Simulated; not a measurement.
# H_i (bond centre, by O) (0) in a 72-atom cell of SnO2 (P4_2/mnm)

How does the lattice of SnO2 (P4_2/mnm) respond to H_i (bond centre, by O) at charge 0, and which states lie at the filling edge? The model is a cell of 72 host atoms with 1 H put in.

Program: an electronic-structure code. Level of theory: plane-wave PAW DFT, r2SCAN; relaxation and single points of a defect supercell. Results are calculated unless marked as measured.

### 1. The structure

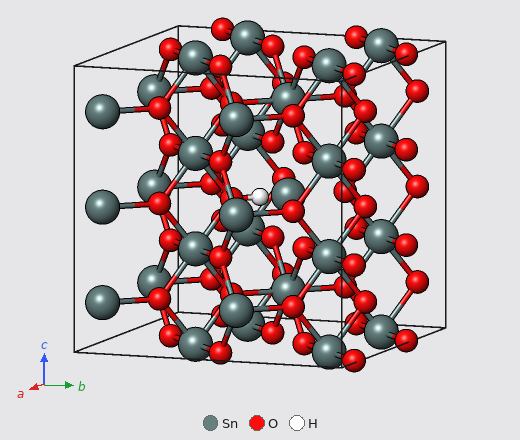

The starting structure, seen slightly off an axis (tin teal, oxygen red, hydrogen white). Some periodic images of atoms are drawn too.

The cell holds 73 atoms: 24 Sn, 48 O and 1 H. Its edges and angles: a = 9.516 Å, b = 9.516 Å, c = 9.602 Å, α = 90.0°, β = 90.0°, γ = 90.0°. It derives from SnO2 (space group P4_2/mnm). Nearest the centre at fractional (0.326, 0.674, 0.500): H73 at 0.00 Å, O28 at 1.03 Å, Sn25 at 1.03 Å, O29 at 2.31 Å, O35 at 2.31 Å, O36 at 2.31 Å, O30 at 2.31 Å, Sn62 at 2.83 Å.

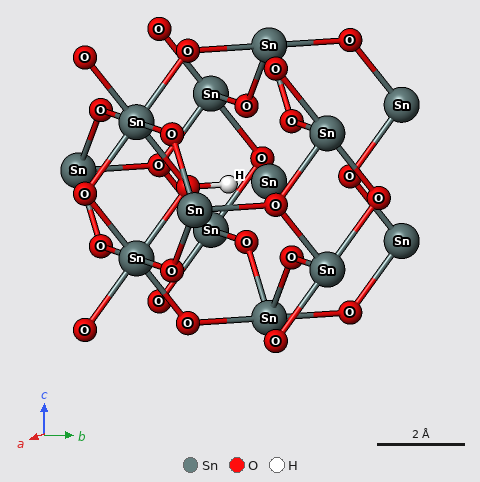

The atoms within 5 Å of the centre.

Screening for the image-charge correction: ε∞ = (4.60, 4.60, 4.91), ε0 = (13.48, 13.48, 10.42), from a response run on this crystal (DFPT, PBEsol) at that run's own cell.

The cell's shortest repeat is 9.5 Å.

The run is spin-polarised, with the moment locked to 1 μB.

### 2. Geometry, r2SCAN

Each atom starts 0.05 Å or so off its site in a random direction: a symmetric start keeps its symmetry, and would miss off-centre moves and Jahn–Teller distortions. Forces are taken at one point at (¼, ¼, ¼). The electron count is odd, so at least one spin is unpaired; this run locks the moment at 1 μB.

File q0_M1.relax/input.yaml:

```yaml
crystal:
  lattice:
    - [9.51550307, 0.0, 0.0]
    - [0.0, 9.51550307, 0.0]
    - [0.0, 0.0, 9.60204439]
  atoms:
    - { symbol: Sn, position: [0.25, 0.25, 0.16666667] }
    - { symbol: Sn, position: [0.0, 0.0, 0.0] }
    - { symbol: O, position: [0.09702862, 0.40297138, 0.16666667] }
    - { symbol: O, position: [0.40297138, 0.09702862, 0.16666667] }
    - { symbol: O, position: [0.15297138, 0.15297138, 0.0] }
    - { symbol: O, position: [0.34702862, 0.34702862, 0.0] }
    - { symbol: Sn, position: [0.25, 0.25, 0.5] }
    - { symbol: Sn, position: [0.0, 0.0, 0.33333333] }
    - { symbol: O, position: [0.09702862, 0.40297138, 0.5] }
    - { symbol: O, position: [0.40297138, 0.09702862, 0.5] }
    - { symbol: O, position: [0.15297138, 0.15297138, 0.33333333] }
    - { symbol: O, position: [0.34702862, 0.34702862, 0.33333333] }
    - { symbol: Sn, position: [0.25, 0.25, 0.83333333] }
    - { symbol: Sn, position: [0.0, 0.0, 0.66666667] }
    - { symbol: O, position: [0.09702862, 0.40297138, 0.83333333] }
    - { symbol: O, position: [0.40297138, 0.09702862, 0.83333333] }
    - { symbol: O, position: [0.15297138, 0.15297138, 0.66666667] }
    - { symbol: O, position: [0.34702862, 0.34702862, 0.66666667] }
    - { symbol: Sn, position: [0.25, 0.75, 0.16666667] }
    - { symbol: Sn, position: [0.0, 0.5, 0.0] }
    - { symbol: O, position: [0.09702862, 0.90297138, 0.16666667] }
    - { symbol: O, position: [0.40297138, 0.59702862, 0.16666667] }
    - { symbol: O, position: [0.15297138, 0.65297138, 0.0] }
    - { symbol: O, position: [0.34702862, 0.84702862, 0.0] }
    - { symbol: Sn, position: [0.25, 0.75, 0.5] }
    - { symbol: Sn, position: [0.0, 0.5, 0.33333333] }
    - { symbol: O, position: [0.09702862, 0.90297138, 0.5] }
    - { symbol: O, position: [0.40297138, 0.59702862, 0.5] }
    - { symbol: O, position: [0.15297138, 0.65297138, 0.33333333] }
    - { symbol: O, position: [0.34702862, 0.84702862, 0.33333333] }
    - { symbol: Sn, position: [0.25, 0.75, 0.83333333] }
    - { symbol: Sn, position: [0.0, 0.5, 0.66666667] }
    - { symbol: O, position: [0.09702862, 0.90297138, 0.83333333] }
    - { symbol: O, position: [0.40297138, 0.59702862, 0.83333333] }
    - { symbol: O, position: [0.15297138, 0.65297138, 0.66666667] }
    - { symbol: O, position: [0.34702862, 0.84702862, 0.66666667] }
    - { symbol: Sn, position: [0.75, 0.25, 0.16666667] }
    - { symbol: Sn, position: [0.5, 0.0, 0.0] }
    - { symbol: O, position: [0.59702862, 0.40297138, 0.16666667] }
    - { symbol: O, position: [0.90297138, 0.09702862, 0.16666667] }
    - { symbol: O, position: [0.65297138, 0.15297138, 0.0] }
    - { symbol: O, position: [0.84702862, 0.34702862, 0.0] }
    - { symbol: Sn, position: [0.75, 0.25, 0.5] }
    - { symbol: Sn, position: [0.5, 0.0, 0.33333333] }
    - { symbol: O, position: [0.59702862, 0.40297138, 0.5] }
    - { symbol: O, position: [0.90297138, 0.09702862, 0.5] }
    - { symbol: O, position: [0.65297138, 0.15297138, 0.33333333] }
    - { symbol: O, position: [0.84702862, 0.34702862, 0.33333333] }
    - { symbol: Sn, position: [0.75, 0.25, 0.83333333] }
    - { symbol: Sn, position: [0.5, 0.0, 0.66666667] }
    - { symbol: O, position: [0.59702862, 0.40297138, 0.83333333] }
    - { symbol: O, position: [0.90297138, 0.09702862, 0.83333333] }
    - { symbol: O, position: [0.65297138, 0.15297138, 0.66666667] }
    - { symbol: O, position: [0.84702862, 0.34702862, 0.66666667] }
    - { symbol: Sn, position: [0.75, 0.75, 0.16666667] }
    - { symbol: Sn, position: [0.5, 0.5, 0.0] }
    - { symbol: O, position: [0.59702862, 0.90297138, 0.16666667] }
    - { symbol: O, position: [0.90297138, 0.59702862, 0.16666667] }
    - { symbol: O, position: [0.65297138, 0.65297138, 0.0] }
    - { symbol: O, position: [0.84702862, 0.84702862, 0.0] }
    - { symbol: Sn, position: [0.75, 0.75, 0.5] }
    - { symbol: Sn, position: [0.5, 0.5, 0.33333333] }
    - { symbol: O, position: [0.59702862, 0.90297138, 0.5] }
    - { symbol: O, position: [0.90297138, 0.59702862, 0.5] }
    - { symbol: O, position: [0.65297138, 0.65297138, 0.33333333] }
    - { symbol: O, position: [0.84702862, 0.84702862, 0.33333333] }
    - { symbol: Sn, position: [0.75, 0.75, 0.83333333] }
    - { symbol: Sn, position: [0.5, 0.5, 0.66666667] }
    - { symbol: O, position: [0.59702862, 0.90297138, 0.83333333] }
    - { symbol: O, position: [0.90297138, 0.59702862, 0.83333333] }
    - { symbol: O, position: [0.65297138, 0.65297138, 0.66666667] }
    - { symbol: O, position: [0.84702862, 0.84702862, 0.66666667] }
    - { symbol: H, position: [0.326493, 0.673507, 0.5] }
  host:
    repeats: [2, 2, 3]
    atoms:
      - { symbol: Sn, position: [0.5, 0.5, 0.5] }
      - { symbol: Sn, position: [0.0, 0.0, 0.0] }
      - { symbol: O, position: [0.19405723, 0.80594277, 0.5] }
      - { symbol: O, position: [0.80594277, 0.19405723, 0.5] }
      - { symbol: O, position: [0.30594277, 0.30594277, 0.0] }
      - { symbol: O, position: [0.69405723, 0.69405723, 0.0] }
basis:
  ecutwfc: 500
  xc_grid: 2
hamiltonian:
  xc: r2scan
  pseudopotentials: { kind: paw, paw: { folder: soft_1 } }
kpoints:
  mp_grid: { grid: [1, 1, 1], shift: [0.25, 0.25, 0.25] }
magnetization:
  spin_polarized: true
  initial_magnetization: 1
  spin_locking: { lock_magnetization: hard }
scf:
  occupations: { method: fixed }
  max_iter: 60
output:
  forces: true
  charged_corrections:
    epsilon: [4.6, 4.6, 4.91]
    static_epsilon: [13.48, 13.48, 10.42]
    defect_position: [0.326493, 0.673507, 0.5]
relax:
  f_tol: 0.02
  max_steps: 80
  random_displacement: { amplitude: 0.05, seed: 5343 }
checkpoint:
  write: "../q0_M1.relax.run"
  compress: false
  write_wavefunctions: true
  write_every: 100000
```

The run is started by

```bash
dft run input.yaml --threads 8 --pin off --max-ram 15073MiB --backend cpu --events-out ev --progress --plain --runs-dir out
```

Numbers of over 12 decimals in the logs are rounded to 6 here.

What it wrote:

```text
[... repeated set-up lines and file paths are left out, and long positions are rounded to six places ...]
Warning: This run holds its total moment fixed (magnetization.spin_locking.lock_magnetization: hard) and mixes its density by anderson or broyden (scf.mixing.algorithm, typed or taken by auto). [...]
Engine: dft, aarch64-unknown-linux-gnu
Pseudopotentials: kind: paw
Pseudopotential: Sn, paw, valence charge 14, recommended cutoff 500 eV (meta_gga), soft_1/Sn.paw
Pseudopotential: O, paw, valence charge 6, recommended cutoff 500 eV (meta_gga), soft_1/O.paw
Pseudopotential: H, paw, valence charge 1, recommended cutoff 500 eV (meta_gga), soft_1/H.paw
Functional definition: r2SCAN
  parameter k0 = 0.174
  parameter k1 = 0.065
  parameter a1 = 4.9479
  exchange = r2scan_x(k0 = k0, k1 = k1, a1 = a1)
  correlation = r2scan_c
Crystal: 73 atoms, lattice volume = 869.415 Å³
Basis set: ecut = 500 eV, 22119 PW (Γ), exchange–correlation on 144×144×144 points (8 copies of the dense FFT grid, shifted against one another)
Bands: 386, of which v1, the nominal top of the filled ones, is band 313 counted from 1 (312 counted from 0)
Symmetry: 1 space group operations
k-points: 1
Non-local potential: Sn, projectors of the file, l = 0: 2, l = 1: 2, l = 2: 2, l = 3: 1
Non-local potential: O, projectors of the file, l = 0: 2, l = 1: 2, l = 2: 1
Non-local potential: H, projectors of the file, l = 0: 2, l = 1: 1
PAW form: soft (Blöchl's): semilocal exchange-correlation on the pseudo side does not see the compensation charge
PAW frozen core: Sn, regenerated for the run's functional (the file was generated under x = pbe(κ = 0.804, μ = 0.219515), c = pbe(β = 0.066725))
PAW frozen core: O, regenerated for the run's functional (the file was generated under x = pbe(κ = 0.804, μ = 0.219515), c = pbe(β = 0.066725))
PAW one-centre angular grid: Sn, 590 points (default); XC on 160 Gauss nodes
PAW one-centre angular grid: O, 302 points (default); XC on 160 Gauss nodes
PAW one-centre angular grid: H, 302 points (default); XC on 160 Gauss nodes
Initial density: superposition of atomic densities (chi_scale 0.1, normalization cell, long waves kept (reshape's long-wave potential 0.06 eV rms))
Starting moments: Σ|m| = 1 μB on 73 of 73 sites
Initial wavefunctions: pseudopotential atomic-orbital guess
Functional: x = r2scan, c = r2scan; τ floored in thin density (d = 2e-4 eV/Å³)
SCF iter   1: F=—  HF=-172233.924250 eV  |F-HF|=—  |Δ(HF+E_count)|=         —  Δρ=4.27e-2 (↑4.18e-2 ↓4.27e-2)  dr2=4.96e1  dr2_τ=1.60e0  dr2_m=1.77e-2  M=1.000 μB ∫|m|=1.012 μB  β_m=1.20  ethr=3.10e-3  ⟨swp⟩=5.0  Hψ=2934  notcnv=0  defer=138
preconditioner: auto → Resta (q_TF=auto, 2.582 Å⁻¹)  ε∞=3.2  [insulator: Δε(μ)=1.107 eV  Ē_g=21.242 eV  n_scr=250 (ndim 8)  ℏωp=31.5 eV  f_vac=0.000  ε∞_Penn≈3.2]
spin=Collinear: Resta preconditioning applied to the charge; magnetization (m = ρ↑ − ρ↓) channel mixes plain (no charge-response kernel on spin).
SCF iter   2: F=—  HF=-172229.935998 eV  |F-HF|=—  |Δ(HF+E_count)|=    3.99e0  Δρ=2.74e-2 (↑2.74e-2 ↓2.73e-2)  dr2=1.86e1  dr2_τ=1.34e-1  dr2_m=9.02e-4  M=1.000 μB ∫|m|=1.067 μB  β_m=1.20  ethr=3.10e-3  ⟨swp⟩=3.0  Hψ=1468  notcnv=0  defer=139  κ⁻¹=1.0e0(r=1)
SCF iter   3: F=—  HF=-172230.181048 eV  |F-HF|=—  |Δ(HF+E_count)|=   2.45e-1  Δρ=1.38e-2 (↑1.36e-2 ↓1.38e-2)  dr2=3.35e0  dr2_τ=4.56e-2  dr2_m=9.15e-4  M=1.000 μB ∫|m|=1.092 μB  β_m=1.20  ethr=2.98e-3  ⟨swp⟩=2.0  Hψ=931  notcnv=0  defer=139  κ⁻¹=8.6e-2(r=2)
SCF iter   4: F=—  HF=-172230.500603 eV  |F-HF|=—  |Δ(HF+E_count)|=   3.20e-1  Δρ=6.57e-3 (↑6.57e-3 ↓6.52e-3)  dr2=6.20e-1  dr2_τ=1.68e-2  dr2_m=1.41e-4  M=1.000 μB ∫|m|=1.088 μB  β_m=1.20  ethr=5.36e-4  ⟨swp⟩=2.5  Hψ=1264  notcnv=0  defer=143  κ⁻¹=1.3e-2(r=3)
SCF iter   5: F=—  HF=-172230.590331 eV  |F-HF|=—  |Δ(HF+E_count)|=   8.97e-2  Δρ=1.33e-3 (↑1.30e-3 ↓1.33e-3)  dr2=3.81e-2  dr2_τ=8.08e-4  dr2_m=5.38e-4  M=1.000 μB ∫|m|=1.085 μB  β_m=1.20  ethr=9.92e-5  ⟨swp⟩=2.5  Hψ=1195  notcnv=0  defer=143  κ⁻¹=9.2e-4(r=4)
SCF iter   6: F=—  HF=-172230.607514 eV  |F-HF|=—  |Δ(HF+E_count)|=   1.72e-2  Δρ=8.22e-4 (↑7.68e-4 ↓8.22e-4)  dr2=1.04e-2  dr2_τ=2.93e-4  dr2_m=4.23e-5  M=1.000 μB ∫|m|=1.087 μB  β_m=1.20  ethr=6.09e-6  ⟨swp⟩=2.5  Hψ=1264  notcnv=0  defer=143  κ⁻¹=1.4e-4(r=5)
SCF iter   7: F=—  HF=-172230.613334 eV  |F-HF|=—  |Δ(HF+E_count)|=   5.82e-3  Δρ=3.22e-4 (↑3.22e-4 ↓2.87e-4)  dr2=1.61e-3  dr2_τ=4.57e-5  dr2_m=4.30e-5  M=1.000 μB ∫|m|=1.086 μB  β_m=1.20  ethr=1.67e-6  ⟨swp⟩=2.5  Hψ=1365  notcnv=0  defer=143  κ⁻¹=5.9e-5(r=6)
SCF iter   8: F=—  HF=-172230.615007 eV  |F-HF|=—  |Δ(HF+E_count)|=   1.67e-3  Δρ=1.33e-4 (↑1.33e-4 ↓1.31e-4)  dr2=3.39e-4  dr2_τ=7.17e-6  dr2_m=2.14e-6  M=1.000 μB ∫|m|=1.086 μB  β_m=1.20  ethr=2.58e-7  ⟨swp⟩=2.0  Hψ=1259  notcnv=0  defer=139  κ⁻¹=8.6e-6(r=7)
SCF iter   9: F=—  HF=-172230.615038 eV  |F-HF|=—  |Δ(HF+E_count)|=   3.12e-5  Δρ=5.23e-5 (↑5.23e-5 ↓5.07e-5)  dr2=6.90e-5  dr2_τ=8.73e-7  dr2_m=7.50e-7  M=1.000 μB ∫|m|=1.086 μB  β_m=1.20  ethr=5.42e-8  ⟨swp⟩=2.5  Hψ=1260  notcnv=0  defer=139  κ⁻¹=2.2e-6(r=8)
[...]
relax step   9: F+E_penalty+E_count = -172245.68299901 eV  Δ(F+E_penalty+E_count) = -4.428e-1 eV  max|allowed force component| = 1.824e0 eV/Å  Δτ_max = 0.2000 Å  (7 SCF iters, dr2 threshold 1.00e-4 eV, accepted)
relax step  10: F+E_penalty+E_count = -172245.82097507 eV  Δ(F+E_penalty+E_count) = -1.380e-1 eV  max|allowed force component| = 6.954e-1 eV/Å  Δτ_max = 0.1880 Å  (7 SCF iters, dr2 threshold 1.00e-4 eV, accepted)
relax step  11: F+E_penalty+E_count = -172245.86227387 eV  Δ(F+E_penalty+E_count) = -4.130e-2 eV  max|allowed force component| = 9.178e-2 eV/Å  Δτ_max = 0.0738 Å  (6 SCF iters, dr2 threshold 7.03e-5 eV, accepted)
relax step  12: F+E_penalty+E_count = -172245.86313271 eV  Δ(F+E_penalty+E_count) = -8.588e-4 eV  max|allowed force component| = 2.675e-2 eV/Å  Δτ_max = 0.0145 Å  (7 SCF iters, dr2 threshold 5.26e-7 eV, accepted)
[...]
relax step  13: F+E_penalty+E_count = -172245.86336513 eV  Δ(F+E_penalty+E_count) = -2.324e-4 eV  max|allowed force component| = 8.822e-3 eV/Å  Δτ_max = 0.0056 Å  (6 SCF iters, accepted)
NSCF: frozen V_eff on 1 k-points
the band table was solved once a step of the walk had ended and its energy, with any forces and stress, was formed, with the checks that follow a solve (3328 applications of the Hamiltonian). They found nothing against the state; [...]
iter 1 solved again at ethr=1.35e-11 eV; its pass at ethr=3.10e-3 eV (dr2=8.43e-8 eV) is discarded
SCF iter   1: F=—  HF=-172245.863365 eV  |F-HF|=—  |Δ(HF+E_count)|=         —  Δρ=1.86e-6 (↑1.82e-6 ↓1.86e-6)  dr2=8.45e-8  dr2_τ=1.57e-9  dr2_m=3.57e-10  M=1.000 μB ∫|m|=1.073 μB  β_m=1.20  ethr=1.35e-11  ⟨swp⟩=1.0  Hψ=2142  notcnv=0
SCF iter   2: F=-172245.863365 eV  HF=-172245.863365 eV  |F-HF|=3.12e-8  |Δ(HF+E_count)|=   2.31e-8  Δρ=1.29e-6 (↑1.29e-6 ↓1.28e-6)  dr2=4.33e-8  dr2_τ=6.95e-10  dr2_m=9.67e-12  M=1.000 μB ∫|m|=1.073 μB  ethr=1.35e-11  ⟨swp⟩=3.0  Hψ=1457  notcnv=0
SCF 14 converged in 2 iterations: F = -172245.863365 eV  dr2 = 4.33e-8
NSCF: frozen V_eff on 1 k-points
the band table was solved once a step of the walk had ended and its energy, with any forces and stress, was formed, with the checks that follow a solve (2447 applications of the Hamiltonian). They found nothing against the state; [...]
SCF converged after 2 iterations
Stability not checked: this state was not tested for a lower state beside it, because the mixer in use, unlike msr1, does not test its closes by its own steps (another_mixer; see scf.mixing.algorithm and scf.lower_state_search)
Magnetization: 1.0000 μB (313.0000 up, 312.0000 down)
Absolute magnetization: 1.0552 μB (∫|ρ↑−ρ↓|, with the PAW one-centre terms)
Spin contamination: 0.0002 ħ² per cell (⟨S²⟩ above its minimum at these occupations)
Per-site moments (μB) at R_I (Å): [(0.0080877, 0.848600), (0.00654066, 0.848371), (0.00681782, 0.848600), [... 70 left out ...]
Free energy (F): -172245.863365 eV
Harris-Foulkes:  -172245.863365 eV  (|F-HF|=3.12e-8)
Internal energy: -172245.863365 eV  (E = F + TS)
E sigma→0 (E₀):  -172245.863365 eV
Fermi energy:    11.769891 (↑ 11.769891, ↓ 8.797281) eV
--- Per-component energies (eV) ---
  E_band       = -1908.234988
  E_kinetic    = 12280.634575
  E_local      = -38219.881861  (includes V_loc(G=0)·N_el)
  E_nonlocal   = 5976.722866
  E_hartree    = 17448.382725
  E_xc         = -6169.339503
  E_vxc        = -6931.551746  (∫ρ·V_xc dr)
  E_paw        = -113519.841171  (= ΣΔE_a)
  E_vpaw       = -10345.596958  (= ΣTr[D̂ρ^β])
  E_aug_tail   = 0.014816  (compensation charges beyond the density's cutoff)
  E_vtau       = 434.659784  (kinetic-family band-sum trace: ∫τ·v_τ [+ j·A + Jᵃ·Aᵃ] dr)
  E_ewald      = -50058.670348
  E_core_change = 16.114535  (= ΣΔE_core)
  E_smearing   = -0.000000  (= −TS)
  E_closure    = -0.000000  (closes the sum)
  Σ components = -172245.863365   (vs F -172245.863365, Δ=0.00e0)
--- Forces (eV/Å), atoms counted from 1 ---
  atom   1  Sn     0.00016173    -0.00005587     0.00227374
  atom   2  Sn    -0.00339588     0.00598502    -0.00005219
  [... 22 atoms left out ...]
  atom  25  Sn    -0.00276516     0.00205965    -0.00255396
  [... 1 atom left out ...]
  atom  27  O      0.00294677    -0.00357950     0.00136084
  atom  28  O      0.00273852     0.00700435    -0.00529159
  atom  29  O      0.00254849     0.00136843    -0.00166518
  atom  30  O     -0.00121236    -0.00046858    -0.00160109
  [... 4 atoms left out ...]
  atom  35  O      0.00153739     0.00195578    -0.00062215
  atom  36  O     -0.00071651    -0.00060442     0.00376583
  [... 25 atoms left out ...]
  atom  62  Sn     0.00483876    -0.00480298    -0.00273037
  [... 5 atoms left out ...]
  atom  68  Sn     0.00440383    -0.00656212    -0.00217833
  [... 4 atoms left out ...]
  atom  73  H     -0.00732494    -0.00883949     0.00731184
  max |Σ_I F_I| component: 1.72e-3 eV/Å
--- Band table (eV) ---
  k-point 0 ↑: bands = ["-13.0314", "-12.7182", "-12.5999", "-12.5759", [... 378 left out ...] "20.9180", "20.9402", "20.9830", "21.0221"]
  k-point 0 ↓: bands = ["-13.0182", "-12.7062", "-12.5887", "-12.5633", [... 378 left out ...] "20.9582", "20.9802", "21.0237", "21.0620"]
--- Relaxed structure (13 steps of the walk, 13 accepted, 0 SCFs on fresh bases) ---
  F+E_penalty+E_count = -172245.86336513 eV   max|allowed force component| = 8.822e-3 eV/Å
  atoms:
    - { symbol: Sn, position: [0.250298, 0.251892, 0.166925] }
    - { symbol: Sn, position: [0.002568, -0.000696, 0.000499] }
    [... 22 atoms left out ...]
    - { symbol: Sn, position: [0.242872, 0.766777, 0.500534] }
    [... 1 atom left out ...]
    - { symbol: O, position: [0.093716, 0.912922, 0.500496] }
    - { symbol: O, position: [0.381014, 0.583918, 0.500467] }
    - { symbol: O, position: [0.152268, 0.658680, 0.336113] }
    - { symbol: O, position: [0.350944, 0.847018, 0.335381] }
    [... 4 atoms left out ...]
    - { symbol: O, position: [0.152271, 0.658705, 0.664675] }
    - { symbol: O, position: [0.350940, 0.847022, 0.665893] }
    [... 25 atoms left out ...]
    - { symbol: Sn, position: [0.506771, 0.494932, 0.327910] }
    [... 5 atoms left out ...]
    - { symbol: Sn, position: [0.506659, 0.494934, 0.673054] }
    [... 4 atoms left out ...]
    - { symbol: H, position: [0.300406, 0.518992, 0.500007] }
```

Elapsed: 12 min, on 8 threads of Arm Neoverse N1, shared host; peak memory 5 GiB.

[end of part 1 of 2]

[Logs are printed without paths, hosts, clocks, repeated set-up lines and the standing remarks that a program may print on its own settings, such as how far it seeks lower states.]

[Hosts, paths, dates, database ids (printed as entryN), source tags and the programs' standing remarks are cut or masked in the printed files.]

[A defect's name tells the site on which it was built; relaxed atoms can leave that site.]

[For some hosts the program warned that the k-mesh of the response run may be too coarse for force constants and the static dielectric constant; such warnings are not shown here.]
